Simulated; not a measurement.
**LuTlTeSe (R3m): refractive index against wavelength**

The refractive index of LuTlTeSe (R3m) along x below the direct gap (1.68 eV on the mesh) is read from one computed spectrum, n = √(Re ε). x, y and z are the Cartesian axes of the input cell.

The structure is trigonal, space group R3m (No. 160). The conventional cell has a = 4.251 Å, b = 4.251 Å, c = 24.042 Å, α = 90.00°, β = 90.00°, γ = 120.00°. Tl on site a is surrounded by 3 Se at 3.41 Å and 3 Te at 3.42 Å. Lu on site a is surrounded by 3 Se at 2.85 Å and 3 Te at 3.05 Å. Around Te on site a lie 3 Lu at 3.05 Å and 3 Tl at 3.42 Å. Around Se on site a lie 3 Lu at 2.85 Å.

Method: PBE, independent particles, k-mesh 10×10×10 with interpolation inside its cells, Gaussian parameter 0.15 eV.

Launch of the response step: `dft run input.yaml --threads 4 --pin off --max-ram 8192MiB --backend cpu --events-out ev --progress --plain --runs-dir out`. The run took 2.3 min, on 4 threads of Arm Neoverse V2, on a shared host.

| wavelength (nm) | photon energy E (eV) | n |
| --- | --- | --- |
| 3000 | 0.413 | 3.1373 |
| 2000 | 0.620 | 3.1594 |
| 1550 | 0.800 | 3.1868 |
| 1310 | 0.946 | 3.2158 |
| 1064 | 1.165 | ? |

In the single-oscillator model n² − 1 = E₀E_d/(E₀² − E²), so 1/(n² − 1) = E₀/E_d − E²/(E₀E_d) is linear in E².

Working, on the rows shown:

| x = E² (eV²) | y = 1/(n² − 1) |
| --- | --- |
| 0.170801 | 0.113088 |
| 0.384302 | 0.111336 |
| 0.639837 | 0.109222 |
| 0.895757 | 0.107051 |

Means: x̄ = 0.52267, ȳ = 0.11017. Σ(x − x̄)(y − ȳ) = -0.002463, Σ(x − x̄)² = 0.2959. Slope = -0.002463 / 0.2959 = -0.008325; intercept = ȳ − slope · x̄ = 0.11453. Turned back into n, the line misses the rows shown by at most 0.0003.

Fill in the last column of the withheld row.

At x = 1.3578 the line gives y = 0.10322, that is 3.2692. The run gave 3.2718, so the extrapolation is off by 0.0026, 1.9 % of the range in the table.

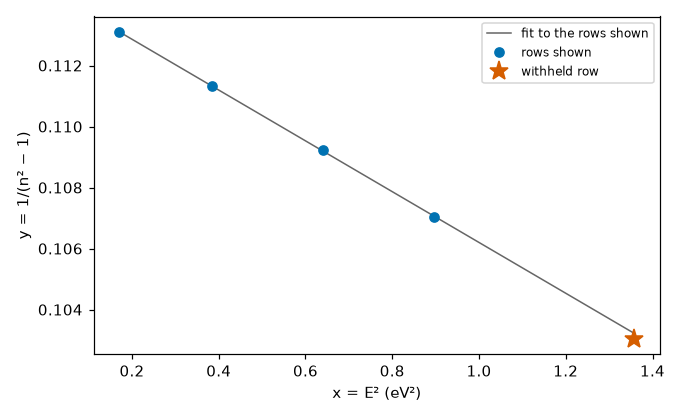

Refitted with all rows, the slope is -0.008464 and the intercept 0.11459. These give E₀ = √(intercept/−slope) = 3.68 eV and E_d = E₀/intercept = 32.1 eV; E₀ is 2.2 times the direct gap. The electronic limit at long wavelengths, without lattice vibrations, is n = √(1 + 1/intercept) = 3.119. The structure is a model and need not exist. Excitons are left out and so are local fields. Spin-orbit coupling is left out.
